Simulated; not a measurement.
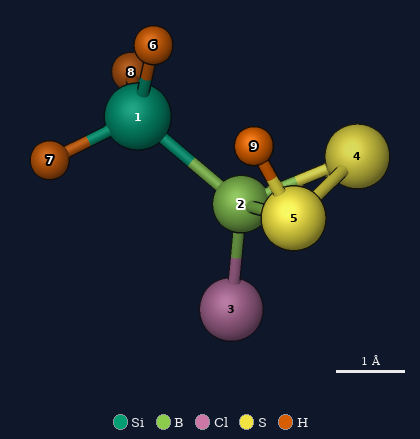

The structure (ball-and-stick view, seen at a tilt; atoms are numbered from 1 in the order of the input). Bond lengths as drawn: B–Cl 1.79 Å, B–S 1.88 to 2.04 Å, B–Si 2.01 Å, H–S 1.35 Å, H–Si 1.49 Å and S–S 2.05 Å.

## Run report: BSiH4S2Cl, single-point calculation

The run: single-point calculation of BSiH4S2Cl, multiplicity 3. Method and program: UKS r2SCANh-d3bj/def2-mTZVP.

The geometry comes from this level: PBE0-D4/def2-TZVP. Figures and captions count atoms from 1; the log counts them from 0 in places.

**Output**
```
Warning: the engine holds no damping parameters fitted to this dispersion correction and functional, so the run takes those fitted to r2scanh beside the three-body term, which d3bj leaves out (hamiltonian.dispersion, under Limitations)
Functional definition: r2SCANh
  name "r2SCANh"
  cite "Bursch, Neugebauer, Ehlert & Grimme, J. Chem. Phys. 156, 134105 (2022) doi:10.1063/5.0086040"
  cite "Furness, Kaplan, Ning, Perdew & Sun, J. Phys. Chem. Lett. 11, 8208 (2020) doi:10.1021/acs.jpclett.0c02405"
  cite "Furness, Kaplan, Ning, Perdew & Sun, J. Phys. Chem. Lett. 11, 9248 (2020) doi:10.1021/acs.jpclett.0c03077"
  parent r2scan
  parameter a = 0.1
  parameter k0 = 0.174
  parameter k1 = 0.065
  parameter a1 = 4.9479
  exchange = (1 - a)*r2scan_x(k0 = k0, k1 = k1, a1 = a1) + a*exact_x
  correlation = r2scan_c
1073 factors; integrals over basis functions are off by at most 9.1e-4 eV
mean field evaluation 1: about -42805.1040 eV, gradient 1.8e1 eV
mean field evaluation 2: about -42799.0974 eV, gradient 3.3e1 eV
mean field evaluation 4: about -42807.1608 eV, gradient 2.5e0 eV
mean field evaluation 8: about -42807.2894 eV, gradient 2.0e-1 eV
mean field evaluation 16: about -42807.2898 eV, gradient 1.4e-3 eV
mean field evaluation 32: about -42807.2820 eV, gradient 8.9e-1 eV
mean field -42807.28983791 eV, -1573.1388857199 hartree, gradient 1.6e-5 eV, S^2 2.008535; 3 other end points of the search recorded, 0 dependent functions left out
the calculation of the forces begins
reference -42807.28985109 eV, -1573.1388862042 hartree; 37, 35 occupied and 82, 84 virtual orbitals, 1073 factors
Total energy: -42807.39146009 eV, -1573.1426202664 hartree
Atom 0 at    -0.529873    -1.050507    -0.451579 Å, force    -0.228657    -0.119241    -0.387256 eV/Å
Atom 1 at     0.920158     0.261704     0.015256 Å, force    -0.338047     1.336160     0.887670 eV/Å
Atom 2 at     2.542731    -0.338131     0.475327 Å, force     0.192458    -0.122761    -0.108967 eV/Å
Atom 3 at     0.771570     1.999807    -0.698938 Å, force     2.034832     0.515704    -7.562437 eV/Å
Atom 4 at     0.242503     1.719890     1.263519 Å, force    -1.832818    -1.804292     7.049972 eV/Å
Atom 5 at    -1.844485    -0.339832    -0.484292 Å, force     0.050518    -0.013149     0.000712 eV/Å
Atom 6 at    -0.637049    -2.162302     0.532972 Å, force     0.115676     0.126470     0.052162 eV/Å
Atom 7 at    -0.290036    -1.639203    -1.797439 Å, force    -0.015115    -0.004320     0.036121 eV/Å
Atom 8 at    -1.087020     1.502274     1.128174 Å, force     0.021153     0.085429     0.032024 eV/Å
Dipole moment:    -0.436446     0.196581    -0.024500 e Å
```

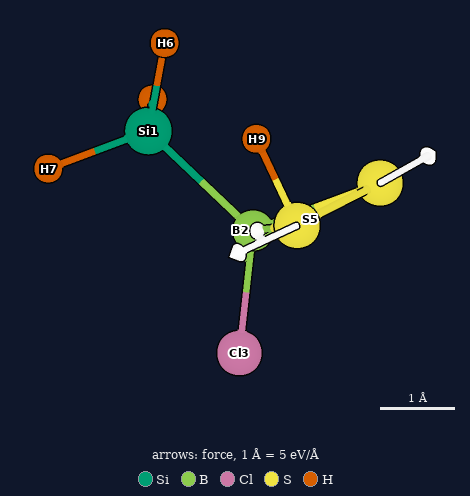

Forces on the atoms as white arrows (ball-and-stick view, seen at a tilt; atoms are numbered from 1 in the order of the input); the smallest are left out. The largest act on S4 (7.85 eV/Å); S5 (7.50 eV/Å). The geometry is not a stationary point of this energy.

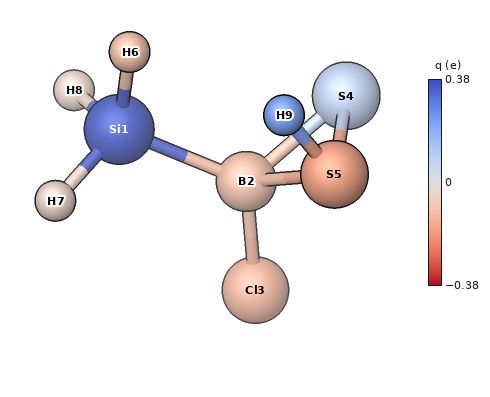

Mulliken charges, as the colour of each atom (ball-and-stick view, seen at a tilt; atoms are numbered from 1 in the order of the input; Mulliken charges depend strongly on the basis). By element: Si +0.36, B −0.12, Cl −0.16, S −0.17 to +0.08 and H −0.11 to +0.21 e.

This output came from the following input.

**Input**
```yaml
crystal:
  periodic: [false, false, false]
  atoms:
    - {symbol: Si, position_ang: [-0.529873, -1.050507, -0.451579]}
    - {symbol: B, position_ang: [0.920158, 0.261704, 0.015256]}
    - {symbol: Cl, position_ang: [2.542731, -0.338131, 0.475327]}
    - {symbol: S, position_ang: [0.771570, 1.999807, -0.698938]}
    - {symbol: S, position_ang: [0.242503, 1.719890, 1.263519]}
    - {symbol: H, position_ang: [-1.844485, -0.339832, -0.484292]}
    - {symbol: H, position_ang: [-0.637049, -2.162302, 0.532972]}
    - {symbol: H, position_ang: [-0.290036, -1.639203, -1.797439]}
    - {symbol: H, position_ang: [-1.087020, 1.502274, 1.128174]}
basis:
  gaussian: {orbitals: def2-mTZVP, nuclear_model: gaussian}
magnetization: {spin_polarized: true, initial_magnetization: 2}
hamiltonian: {xc: {name: r2SCANh}, dispersion: d3bj}
output: {forces: true}
```

Launch command:
```bash
dft run in.yaml --threads 4 --pin off --events-out ev --progress --plain --max-ram 10444MiB
```

**Summary**

- outcome: converged
- total energy: −42807.3915 eV
- mean-field energy: −42807.2899 eV
- dispersion energy: −0.1016 eV
- ⟨S²⟩: 2.009
- SCF solution under orbital rotations: stable
- largest force (length of the vector): 7.848 eV/Å
- dipole moment: 2.30 D
- hardware: 4 threads of Arm Neoverse V2, 23 GiB of memory available, shared host
- wall time: 9.5 s (CPU time 35 s)
- peak memory: 0.46 GiB

**Remarks**

Warnings of the run: the dispersion correction has no parameters fitted for this combination and takes those fitted for R2SCANH with other terms.
